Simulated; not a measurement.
**Geometry relaxation, with input and output: HfGa8As8Cl4 (part 1 of 3)**

- system: HfGa8As8Cl4 (slab, 21 atoms in the cell)
- method: DFT PBE+D3(BJ), scalar-relativistic, plane waves, PAW, no spin polarisation

The structure derives from an entry of the Crystallography Open Database. The input holds or restrains some coordinates. Forces given for the steps count only the free coordinates. It belongs to a series of runs on one base structure; here: 1 HfCl4 a cell, flat, over a bridge Ga-As site.

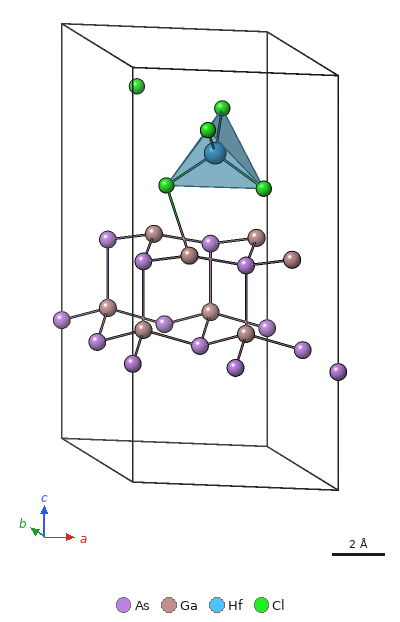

Fig. 1: The input geometry (polyhedral view of the cell of the calculation, with the vacuum cut short, seen slightly off an axis; polyhedra are completed across the faces of the cell). An atom can appear more than once, as a periodic image.

The input:
```yaml
crystal:
  lattice:
    - [8.0267120191, 0.0, 0.0]
    - [-4.0133560095, 6.9513365174, 0.0]
    - [0.0, 0.0, 24.7750143248]
  atoms:
    - { symbol: As, position: [0.5, 0.0, 0.3229059687] }
    - { symbol: As, position: [0.5, 0.5, 0.3229059687] }
    - { symbol: As, position: [0.0, 0.0, 0.3229059687] }
    - { symbol: As, position: [0.0, 0.5, 0.3229059687] }
    - { symbol: Ga, position: [0.1666666667, 0.8333333333, 0.3559724628] }
    - { symbol: Ga, position: [0.1666666667, 0.3333333333, 0.3559724628] }
    - { symbol: Ga, position: [0.6666666667, 0.8333333333, 0.3559724628] }
    - { symbol: Ga, position: [0.6666666667, 0.3333333333, 0.3559724628] }
    - { symbol: As, position: [0.6666666667, 0.8333333333, 0.4650285246] }
    - { symbol: As, position: [0.6666666667, 0.3333333333, 0.4650285246] }
    - { symbol: As, position: [0.1666666667, 0.8333333333, 0.4650285246] }
    - { symbol: As, position: [0.1666666667, 0.3333333333, 0.4650285246] }
    - { symbol: Ga, position: [0.3333333333, 0.6666666667, 0.4879790844] }
    - { symbol: Ga, position: [0.3333333333, 0.1666666667, 0.4879790844] }
    - { symbol: Ga, position: [0.8333333333, 0.6666666667, 0.4879790844] }
    - { symbol: Ga, position: [0.8333333333, 0.1666666667, 0.4879790844] }
    - { symbol: Hf, position: [0.4899289067, 0.2580782856, 0.6469900923] }
    - { symbol: Cl, position: [0.25, 0.25, 0.5929235242] }
    - { symbol: Cl, position: [0.3607338886, -0.0143037518, 0.7010526241] }
    - { symbol: Cl, position: [0.6191239249, 0.530460323, 0.7010526241] }
    - { symbol: Cl, position: [0.7298675021, 0.2661706248, 0.5929235242] }
basis:
  ecutwfc: 420
kpoints:
  mp_grid: { grid: [2, 2, 1] }
hamiltonian:
  xc: pbe
  dispersion: d3bj
scf:
  occupations: { method: gaussian, width: 0.05 }
output:
  forces: true
  eigenvalues: true
  write_density: true
  write_potential: true
  elf: true
  volumetric_format: npy
relax:
  adjacent_minimum: "off"
  f_tol: 0.04
  max_steps: 100
  constraints: [{ sites: [0, 1, 2, 3, 4, 5, 6, 7] }]
efield:
  axis: 3
  dipole_correction: true
  ramp_width: 0.04
```

Hardware: 4 threads of Intel Xeon @ 2.90GHz (Ice Lake), 32 GiB of memory available, shared host.

Command:
```bash
dft run input.yaml --threads 4 --pin off --max-ram 10240MiB --backend cpu --events-out ev --progress --plain --runs-dir out
```

Output:
```
Engine: dft, x86_64-unknown-linux-gnu
Pseudopotentials: kind: paw
Pseudopotential: As, paw, valence charge 15, recommended cutoff 420 eV (normal), As.paw
Pseudopotential: Ga, paw, valence charge 13, recommended cutoff 420 eV (normal), Ga.paw
Pseudopotential: Hf, paw, valence charge 26, recommended cutoff 420 eV (normal), Hf.paw
Pseudopotential: Cl, paw, valence charge 7, recommended cutoff 420 eV (normal), Cl.paw
Functional definition: PBE
  parameter kappa = 0.804
  parameter beta = 0.06672455060314922
  exchange = pbe_x(kappa = kappa, mu = beta*pi^2/3)
  correlation = pbe_c(beta = beta)
Crystal: 21 atoms, lattice volume = 1382.356 Å³
Basis set: ecut = 420 eV, 27185 PW (Γ), exchange–correlation on 108×108×360 points (8 copies of the dense FFT grid, shifted against one another)
Bands: 167, of which v1, the nominal top of the filled ones, is band 139 counted from 1 (138 counted from 0)
Symmetry: 1 space group operations
Space group: P1 (ITA 1), of the structure as read, at distance tolerance 1.1e-4 Å
k-points: 4
Non-local potential: As, projectors of the file, l = 0: 2, l = 1: 2, l = 2: 3, l = 3: 1
Non-local potential: Ga, projectors of the file, l = 0: 2, l = 1: 2, l = 2: 3, l = 3: 1
Non-local potential: Hf, projectors of the file, l = 0: 3, l = 1: 2, l = 2: 2, l = 3: 3
Non-local potential: Cl, projectors of the file, l = 0: 2, l = 1: 2, l = 2: 2
PAW form: soft (Blöchl's): semilocal exchange-correlation on the pseudo side does not see the compensation charge
PAW one-centre angular grid: As, 590 points (default); XC on 64 Gauss nodes
PAW one-centre angular grid: Ga, 590 points (default); XC on 64 Gauss nodes
PAW one-centre angular grid: Hf, 590 points (default); XC on 64 Gauss nodes
PAW one-centre angular grid: Cl, 110 points (default); XC on 64 Gauss nodes
Initial density: superposition of atomic densities (neutral atoms: chi_scale 0, normalization atom), corrected by the library's trained network
Initial wavefunctions: pseudopotential atomic-orbital guess
Functional: x = pbe(κ = 0.804, μ = 0.2195149727645171), c = pbe(β = 0.06672455060314922)
SCF iter   1: F=—  HF=-89164.494389 eV  |F-HF|=—  |Δ(HF+E_count)|=         —  Δρ=2.52e-3  dr2=1.96e0  ethr=1.77e-3  p=0.266 e·Å  D=3.48e-2 V/Å  ΔV_dip=-0.86 eV  dr2_dipole=9.35e-1  V_vac-E_F(+/−)=4.45/5.31 eV  ⟨swp⟩=6.2  Hψ=2719  notcnv=0  defer=30
efield: sawtooth ramp at fractional position 0.9920 (placed from the atoms, in the widest stretch of the axis that holds none; the zero of the levels goes with the place), width 0.0400; the density the first Hamiltonian is built on has a dipole p = 0.266 e·Å; the dipole correction subtracts the counter field D = 3.48e-2 V/Å, which shifts the + side's vacuum level by -0.86 eV against the − side's; the planar-averaged density in the ramp window peaks in size at 3.3e-5 e/Å³
preconditioner: auto → LDOS  [insulator: Δε(μ)=0.158 eV  Ē_g=13.366 eV  σ=0.050 eV  W_gap=0.97  n_scr=226 (ndim 8)  ℏωp=13.8 eV  f_vac=0.600  D(μ)=1.28/eV (n_scr^D=2)  ε∞_Penn≈2.1  β→1.0]
SCF iter   2: F=—  HF=-89172.499633 eV  |F-HF|=—  |Δ(HF+E_count)|=    8.01e0  Δρ=4.46e-2  dr2=5.01e2  ethr=7.05e-4  p=1.423 e·Å  D=1.86e-1 V/Å  ΔV_dip=-4.61 eV  dr2_dipole=2.47e2  V_vac-E_F(+/−)=2.13/6.75 eV  ⟨swp⟩=3.0  Hψ=957  notcnv=0  defer=89  recentre
SCF iter   3: F=—  HF=-89164.463555 eV  |F-HF|=—  |Δ(HF+E_count)|=    8.04e0  Δρ=2.16e-3  dr2=1.55e0  ethr=7.05e-4  p=0.285 e·Å  D=3.73e-2 V/Å  ΔV_dip=-0.92 eV  dr2_dipole=7.66e-1  V_vac-E_F(+/−)=4.41/5.33 eV  ⟨swp⟩=3.0  Hψ=946  notcnv=0  defer=56
SCF iter   4: F=—  HF=-89164.411357 eV  |F-HF|=—  |Δ(HF+E_count)|=   5.22e-2  Δρ=1.75e-3  dr2=8.99e-1  ethr=5.56e-4  p=0.354 e·Å  D=4.63e-2 V/Å  ΔV_dip=-1.15 eV  dr2_dipole=4.56e-1  V_vac-E_F(+/−)=4.21/5.35 eV  ⟨swp⟩=1.0  Hψ=772  notcnv=0  defer=60
SCF iter   5: F=—  HF=-89164.360403 eV  |F-HF|=—  |Δ(HF+E_count)|=   5.10e-2  Δρ=1.54e-3  dr2=2.30e-1  ethr=3.23e-4  p=0.467 e·Å  D=6.11e-2 V/Å  ΔV_dip=-1.51 eV  dr2_dipole=3.72e-2  V_vac-E_F(+/−)=3.87/5.38 eV  ⟨swp⟩=2.0  Hψ=645  notcnv=0  defer=69
SCF iter   6: F=—  HF=-89164.366487 eV  |F-HF|=—  |Δ(HF+E_count)|=   6.08e-3  Δρ=1.98e-3  dr2=7.89e-1  ethr=8.27e-5  p=0.482 e·Å  D=6.30e-2 V/Å  ΔV_dip=-1.56 eV  dr2_dipole=3.21e-1  V_vac-E_F(+/−)=3.82/5.38 eV  ⟨swp⟩=2.0  Hψ=793  notcnv=0  defer=88  recentre
SCF iter   7: F=—  HF=-89164.336524 eV  |F-HF|=—  |Δ(HF+E_count)|=   3.00e-2  Δρ=9.63e-4  dr2=2.10e-1  ethr=8.27e-5  p=0.505 e·Å  D=6.62e-2 V/Å  ΔV_dip=-1.64 eV  dr2_dipole=1.02e-1  V_vac-E_F(+/−)=3.75/5.39 eV  ⟨swp⟩=1.2  Hψ=583  notcnv=0  defer=88
SCF iter   8: F=—  HF=-89164.320623 eV  |F-HF|=—  |Δ(HF+E_count)|=   1.59e-2  Δρ=7.69e-4  dr2=1.18e-1  ethr=7.57e-5  p=0.546 e·Å  D=7.15e-2 V/Å  ΔV_dip=-1.77 eV  dr2_dipole=5.14e-2  V_vac-E_F(+/−)=3.63/5.40 eV  ⟨swp⟩=1.2  Hψ=585  notcnv=0  defer=88
SCF iter   9: F=—  HF=-89164.314336 eV  |F-HF|=—  |Δ(HF+E_count)|=   6.29e-3  Δρ=6.60e-4  dr2=9.20e-2  ethr=4.24e-5  p=0.560 e·Å  D=7.33e-2 V/Å  ΔV_dip=-1.82 eV  dr2_dipole=4.23e-2  V_vac-E_F(+/−)=3.58/5.40 eV  ⟨swp⟩=1.8  Hψ=780  notcnv=0  defer=85
SCF iter  10: F=—  HF=-89164.304977 eV  |F-HF|=—  |Δ(HF+E_count)|=   9.36e-3  Δρ=6.04e-4  dr2=4.04e-2  ethr=3.31e-5  p=0.595 e·Å  D=7.78e-2 V/Å  ΔV_dip=-1.93 eV  dr2_dipole=6.64e-3  V_vac-E_F(+/−)=3.47/5.40 eV  ⟨swp⟩=1.8  Hψ=596  notcnv=0  defer=85
SCF iter  11: F=—  HF=-89164.298414 eV  |F-HF|=—  |Δ(HF+E_count)|=   6.56e-3  Δρ=9.19e-4  dr2=1.12e-1  ethr=1.45e-5  p=0.669 e·Å  D=8.75e-2 V/Å  ΔV_dip=-2.17 eV  dr2_dipole=4.64e-2  V_vac-E_F(+/−)=3.24/5.41 eV  ⟨swp⟩=3.5  Hψ=1159  notcnv=0  defer=79  recentre
SCF iter  12: F=—  HF=-89164.298421 eV  |F-HF|=—  |Δ(HF+E_count)|=   6.46e-6  Δρ=3.20e-4  dr2=1.58e-2  ethr=1.45e-5  p=0.622 e·Å  D=8.14e-2 V/Å  ΔV_dip=-2.02 eV  dr2_dipole=6.41e-3  V_vac-E_F(+/−)=3.39/5.40 eV  ⟨swp⟩=2.2  Hψ=777  notcnv=0  defer=71
SCF iter  13: F=—  HF=-89164.295861 eV  |F-HF|=—  |Δ(HF+E_count)|=   2.56e-3  Δρ=1.30e-4  dr2=2.20e-3  ethr=5.69e-6  p=0.648 e·Å  D=8.48e-2 V/Å  ΔV_dip=-2.10 eV  dr2_dipole=9.37e-4  V_vac-E_F(+/−)=3.30/5.40 eV  ⟨swp⟩=1.5  Hψ=646  notcnv=0  defer=71
SCF iter  14: F=—  HF=-89164.295726 eV  |F-HF|=—  |Δ(HF+E_count)|=   1.34e-4  Δρ=7.08e-5  dr2=6.40e-4  ethr=7.92e-7  p=0.651 e·Å  D=8.52e-2 V/Å  ΔV_dip=-2.11 eV  dr2_dipole=2.80e-4  V_vac-E_F(+/−)=3.29/5.40 eV  ⟨swp⟩=2.0  Hψ=711  notcnv=0  defer=67
SCF iter  15: F=-89164.295670 eV  HF=-89164.295682 eV  |F-HF|=1.18e-5  |Δ(HF+E_count)|=   4.40e-5  Δρ=1.55e-5  dr2=1.20e-5  ethr=1.44e-8  p=0.654 e·Å  D=8.56e-2 V/Å  ΔV_dip=-2.12 eV  dr2_dipole=1.41e-6  V_vac-E_F(+/−)=3.28/5.40 eV  ⟨swp⟩=22.8  Hψ=7371  notcnv=0
SCF 1 converged in 15 iterations: F = -89164.295670 eV  dr2 = 1.20e-5
  greatest PAW one-centre occupation: 0.999 electrons in one spin orbital (limit 2), on the As atom at site 0 (counted from 0), in its partial waves of l = 2
relax step   1: F+E_penalty+E_count = -89164.29567048 eV  Δ(F+E_penalty+E_count) = +0.000e0 eV  max|allowed force component| = 5.574e-1 eV/Å  Δτ_max = 0.0000 Å  (15 SCF iters, dr2 threshold 4.00e-5 eV, accepted)
Initial density: handed on by an earlier stage of this run
Initial wavefunctions: those handed on with the density
iter 1 solved again at ethr=8.65e-5 eV; its pass at ethr=3.10e-3 eV (dr2=2.40e-1 eV) is discarded
SCF iter   1: F=—  HF=-89164.502971 eV  |F-HF|=—  |Δ(HF+E_count)|=         —  Δρ=3.17e-3  dr2=2.07e-1  ethr=8.65e-5  p=0.654 e·Å  D=8.56e-2 V/Å  ΔV_dip=-2.12 eV  dr2_dipole=3.50e-2  V_vac-E_F(+/−)=3.27/5.39 eV  ⟨swp⟩=1.2  Hψ=2218  notcnv=0  defer=67
efield: sawtooth ramp at fractional position 0.9920 (handed on by an earlier solve), width 0.0400; the density the first Hamiltonian is built on has a dipole p = 0.654 e·Å; the dipole correction subtracts the counter field D = 8.56e-2 V/Å, which shifts the + side's vacuum level by -2.12 eV against the − side's; the planar-averaged density in the ramp window peaks in size at 5.0e-6 e/Å³
preconditioner: auto → LDOS  [metal: Δε(μ)=0.029 eV  Ē_g=13.234 eV  σ=0.050 eV  W_gap=0.30  n_scr=226 (ndim 8)  ℏωp=13.8 eV  f_vac=0.601  D(μ)=14.67/eV (n_scr^D=64)  β→1.0]
SCF iter   2: F=—  HF=-89164.501321 eV  |F-HF|=—  |Δ(HF+E_count)|=   1.65e-3  Δρ=1.37e-3  dr2=6.17e-2  ethr=7.44e-5  p=0.680 e·Å  D=8.90e-2 V/Å  ΔV_dip=-2.21 eV  dr2_dipole=2.53e-3  V_vac-E_F(+/−)=3.19/5.40 eV  ⟨swp⟩=2.8  Hψ=1051  notcnv=0  defer=67
SCF iter   3: F=—  HF=-89164.492213 eV  |F-HF|=—  |Δ(HF+E_count)|=   9.11e-3  Δρ=5.24e-4  dr2=1.20e-2  ethr=2.22e-5  p=0.684 e·Å  D=8.96e-2 V/Å  ΔV_dip=-2.22 eV  dr2_dipole=1.45e-3  V_vac-E_F(+/−)=3.18/5.40 eV  ⟨swp⟩=2.0  Hψ=1038  notcnv=0  defer=67
SCF iter   4: F=—  HF=-89164.490599 eV  |F-HF|=—  |Δ(HF+E_count)|=   1.61e-3  Δρ=1.69e-4  dr2=6.85e-4  ethr=4.32e-6  p=0.686 e·Å  D=8.98e-2 V/Å  ΔV_dip=-2.23 eV  dr2_dipole=9.16e-5  V_vac-E_F(+/−)=3.17/5.40 eV  ⟨swp⟩=2.0  Hψ=794  notcnv=0  defer=67
SCF iter   5: F=—  HF=-89164.490570 eV  |F-HF|=—  |Δ(HF+E_count)|=   2.84e-5  Δρ=6.08e-5  dr2=1.63e-4  ethr=2.46e-7  p=0.688 e·Å  D=9.00e-2 V/Å  ΔV_dip=-2.23 eV  dr2_dipole=4.05e-5  V_vac-E_F(+/−)=3.17/5.40 eV  ⟨swp⟩=2.0  Hψ=986  notcnv=0  defer=67
SCF iter   6: F=—  HF=-89164.490594 eV  |F-HF|=—  |Δ(HF+E_count)|=   2.35e-5  Δρ=2.61e-5  dr2=2.31e-5  ethr=5.87e-8  p=0.689 e·Å  D=9.01e-2 V/Å  ΔV_dip=-2.23 eV  dr2_dipole=2.67e-6  V_vac-E_F(+/−)=3.17/5.40 eV  ⟨swp⟩=2.0  Hψ=970  notcnv=0  defer=67
SCF iter   7: F=-89164.490587 eV  HF=-89164.490595 eV  |F-HF|=7.23e-6  |Δ(HF+E_count)|=   7.52e-7  Δρ=1.33e-5  dr2=8.26e-6  ethr=6.98e-9  p=0.689 e·Å  D=9.02e-2 V/Å  ΔV_dip=-2.23 eV  dr2_dipole=1.76e-6  V_vac-E_F(+/−)=3.17/5.40 eV  ⟨swp⟩=21.0  Hψ=6882  notcnv=0
SCF 2 converged in 7 iterations: F = -89164.490587 eV  dr2 = 8.26e-6
relax step   2: F+E_penalty+E_count = -89164.49058746 eV  Δ(F+E_penalty+E_count) = -1.949e-1 eV  max|allowed force component| = 1.538e-1 eV/Å  Δτ_max = 0.1947 Å  (7 SCF iters, dr2 threshold 1.94e-5 eV, accepted)
[... from here on the SCF iterations and repeated set-up lines of each step are left out, up to the last step ...]
SCF 3 converged in 10 iterations: F = -89164.561544 eV  dr2 = 5.14e-8
relax step   3: F+E_penalty+E_count = -89164.56154421 eV  Δ(F+E_penalty+E_count) = -7.096e-2 eV  max|allowed force component| = 8.921e-2 eV/Å  Δτ_max = 0.1907 Å  (10 SCF iters, accepted)
SCF 4 converged in 9 iterations: F = -89164.598007 eV  dr2 = 8.44e-8
relax step   4: F+E_penalty+E_count = -89164.59800736 eV  Δ(F+E_penalty+E_count) = -3.646e-2 eV  max|allowed force component| = 5.010e-2 eV/Å  Δτ_max = 0.1931 Å  (9 SCF iters, accepted)
SCF 5 converged in 10 iterations: F = -89164.612810 eV  dr2 = 2.09e-8
relax step   5: F+E_penalty+E_count = -89164.61281045 eV  Δ(F+E_penalty+E_count) = -1.480e-2 eV  max|allowed force component| = 8.932e-2 eV/Å  Δτ_max = 0.1918 Å  (10 SCF iters, accepted)
SCF 6 converged in 6 iterations: F = -89164.616057 eV  dr2 = 7.61e-7
relax step   6: F+E_penalty+E_count = -89164.61605721 eV  Δ(F+E_penalty+E_count) = -3.247e-3 eV  max|allowed force component| = 5.447e-2 eV/Å  Δτ_max = 0.0870 Å  (6 SCF iters, dr2 threshold 2.52e-6 eV, accepted)
SCF 7 converged in 10 iterations: F = -89164.620020 eV  dr2 = 1.51e-8
relax step   7: F+E_penalty+E_count = -89164.62001982 eV  Δ(F+E_penalty+E_count) = -3.963e-3 eV  max|allowed force component| = 2.533e-2 eV/Å  Δτ_max = 0.1353 Å  (10 SCF iters, accepted)
SCF 8 converged in 10 iterations: F = -89164.625934 eV  dr2 = 1.39e-8
relax step   8: F+E_penalty+E_count = -89164.62593358 eV  Δ(F+E_penalty+E_count) = -5.914e-3 eV  max|allowed force component| = 2.671e-2 eV/Å  Δτ_max = 0.1942 Å  (10 SCF iters, accepted)
SCF 9 converged in 10 iterations: F = -89164.631294 eV  dr2 = 3.68e-8
relax step   9: F+E_penalty+E_count = -89164.63129377 eV  Δ(F+E_penalty+E_count) = -5.360e-3 eV  max|allowed force component| = 5.283e-2 eV/Å  Δτ_max = 0.1933 Å  (10 SCF iters, accepted)
SCF 10 converged in 8 iterations: F = -89164.634017 eV  dr2 = 7.01e-7
relax step  10: F+E_penalty+E_count = -89164.63401723 eV  Δ(F+E_penalty+E_count) = -2.723e-3 eV  max|allowed force component| = 5.129e-2 eV/Å  Δτ_max = 0.1944 Å  (8 SCF iters, dr2 threshold 2.79e-6 eV, accepted)
SCF 11 converged in 7 iterations: F = -89164.636115 eV  dr2 = 1.04e-6
relax step  11: F+E_penalty+E_count = -89164.63611494 eV  Δ(F+E_penalty+E_count) = -2.098e-3 eV  max|allowed force component| = 1.707e-2 eV/Å  Δτ_max = 0.0484 Å  (7 SCF iters, dr2 threshold 2.48e-6 eV, accepted)
SCF 12 converged in 4 iterations: F = -89164.636116 eV  dr2 = 3.94e-8
relax step  12: F+E_penalty+E_count = -89164.63611565 eV  Δ(F+E_penalty+E_count) = -7.157e-7 eV  max|allowed force component| = 1.722e-2 eV/Å  Δτ_max = 0.0000 Å  (4 SCF iters, accepted)
```

Cost: the PBE+D3(BJ) relaxation behind this (21 atoms in its input) took 4.3 min on 4 threads of Intel Xeon Platinum 8375C (Ice Lake). The machine was shared with other jobs. The program was a development build.
